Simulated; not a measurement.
Single-point calculation of C$_{4}$H$_{12}$N$_{2}$

System: C$_{4}$H$_{12}$N$_{2}$.
Method: RKS r2SCAN/def2-SVP.

Some settings of this run were made unusual or wrong on purpose. The geometry comes from this level: PBE0-D4/def2-TZVP.

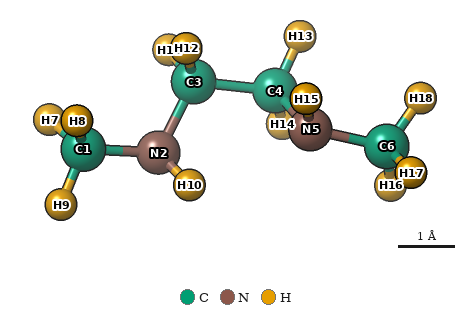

Figure 1. The structure as given in the input (ball-and-stick view, seen at a tilt; atoms are numbered from 1 in the order of the input). Bond lengths as drawn: C–C 1.51 Å, C–H 1.09 to 1.11 Å, C–N 1.44 to 1.45 Å and H–N 1.01 Å.

### Outcome

- outcome: converged
- total energy: −7292.9547 eV
- SCF solution under orbital rotations: stable
- hardware: 4 threads of Arm Neoverse V2, 23 GiB of memory available, shared host
- wall time: 4.9 s (CPU time 18 s)
- peak memory: 0.84 GiB

### Diagnosis

A setting was made wrong on purpose: grid. The program still converged, but the numbers can't be taken as results for the intended system.

### Input file
```yaml
crystal:
  periodic: [false, false, false]
  atoms:
    - {symbol: C, position_ang: [-1.043165, -0.218374, 2.621712]}
    - {symbol: N, position_ang: [-0.236735, -0.464496, 1.451935]}
    - {symbol: C, position_ang: [-0.990192, -0.466507, 0.222283]}
    - {symbol: C, position_ang: [-0.057175, -0.495683, -0.968520]}
    - {symbol: N, position_ang: [0.767276, 0.696703, -0.996887]}
    - {symbol: C, position_ang: [1.777173, 0.671294, -2.031196]}
    - {symbol: H, position_ang: [-1.748218, -1.042912, 2.766564]}
    - {symbol: H, position_ang: [-1.634211, 0.713169, 2.571116]}
    - {symbol: H, position_ang: [-0.407732, -0.171153, 3.508449]}
    - {symbol: H, position_ang: [0.499918, 0.225925, 1.364902]}
    - {symbol: H, position_ang: [-1.639613, -1.349130, 0.196338]}
    - {symbol: H, position_ang: [-1.660662, 0.412951, 0.133785]}
    - {symbol: H, position_ang: [-0.640902, -0.634627, -1.894862]}
    - {symbol: H, position_ang: [0.607874, -1.360516, -0.873565]}
    - {symbol: H, position_ang: [0.173122, 1.508673, -1.118723]}
    - {symbol: H, position_ang: [2.494694, -0.125935, -1.819056]}
    - {symbol: H, position_ang: [2.324870, 1.615778, -2.038854]}
    - {symbol: H, position_ang: [1.376179, 0.496340, -3.043522]}
basis:
  gaussian: {orbitals: def2-SVP, final_grid: {core_spheres: 1, valence_spheres: 1, degree: 1}}
hamiltonian: {xc: {name: r2SCAN}}
```

Launch command:
```bash
dft run in.yaml --threads 4 --pin off --events-out ev --progress --plain --max-ram 11315MiB
```

### The program's output
```
Functional definition: r2SCAN
  name "r2SCAN"
  cite "Furness, Kaplan, Ning, Perdew & Sun, J. Phys. Chem. Lett. 11, 8208 (2020) doi:10.1021/acs.jpclett.0c02405"
  cite "Furness, Kaplan, Ning, Perdew & Sun, J. Phys. Chem. Lett. 11, 9248 (2020) doi:10.1021/acs.jpclett.0c03077"
  parent r2scan
  parameter k0 = 0.174
  parameter k1 = 0.065
  parameter a1 = 4.9479
  exchange = r2scan_x(k0 = k0, k1 = k1, a1 = a1)
  correlation = r2scan_c
1672 factors; their error is unknown
mean field evaluation 1: about -7300.8261 eV, gradient 7.2e1 eV
mean field evaluation 2: about -7288.6071 eV, gradient 1.0e2 eV
mean field evaluation 4: about -7313.4452 eV, gradient 4.7e0 eV
mean field evaluation 8: about -7272.0456 eV, gradient 3.9e1 eV
mean field evaluation 16: about -7289.2849 eV, gradient 1.1e1 eV
mean field evaluation 32: about -7292.3785 eV, gradient 1.3e0 eV
a density is far from that of the atoms, so the factors are made again for it
1692 factors; integrals over basis functions are off by at most 1.3e-3 eV
mean field -7292.95460357 eV, -268.0111383391 hartree, gradient 3.6e-5 eV, S^2 0.000000; 0 other end points of the search recorded, 0 dependent functions left out
reference -7292.95465981 eV, -268.0111404057 hartree; 25, 25 occupied and 119, 119 virtual orbitals, 1692 factors
Total energy: -7292.95465981 eV, -268.0111404057 hartree
```
